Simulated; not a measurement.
# The gap of ZrNBr bilayer as spectra show it

ZrNBr bilayer, a = 3.541 Å and b = 4.037 Å in the plane. Calculated with the LDA functional (a plane-wave cutoff of 420 eV and 8 × 6 × 1 k-points). Each shell's density of states is weighted with its atomic cross section and its angular factor (unpolarised light, analyser at 90°) and broadened (Gaussian of 0.3 eV, Lorentzian of 0.2 eV growing by 0.08 eV per eV of depth). Atoms further below the surface count less. The inverse spectrum is the broadened density of empty states without matrix elements.

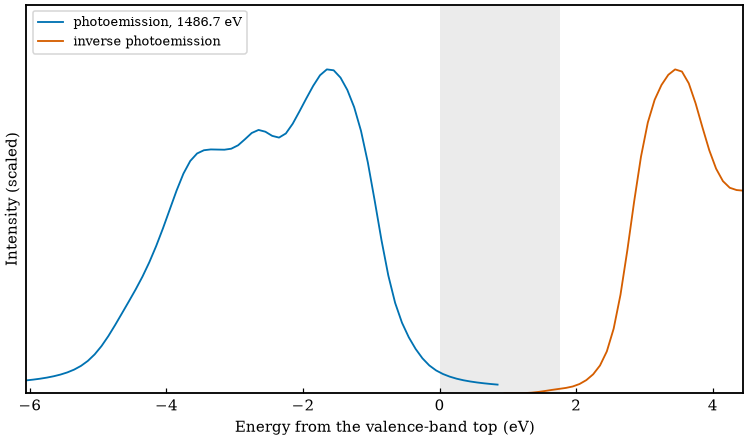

The levels leave a gap of 1.8 eV (shaded). Read at a tenth of each curve's maximum in the plot, the two spectra stand 2.6 eV apart: the photoemission edge lies 0.2 eV below the highest filled state and the inverse spectrum sets in 0.6 eV above the lowest empty state, since few states lie there. By the density of states the highest filled states are mostly N 2p (62 %) with Br 4p (27 %); the lowest empty ones are mostly Zr 4d (79 %). Weighted with their cross sections, the filled states in the plot are mostly Br 4p (77 %) with Zr 4d (18 %).

LDA as a rule gives too small a gap.

Cost of the run (SCF, states at listed k-points, fields at the nuclei and DOS, LDA, ZrBrN, 12 atoms, k-mesh 8×6×1, cutoff 420 eV): 18 s of wall time on 4 threads of Intel Xeon Platinum 8488C (Sapphire Rapids), shared host.
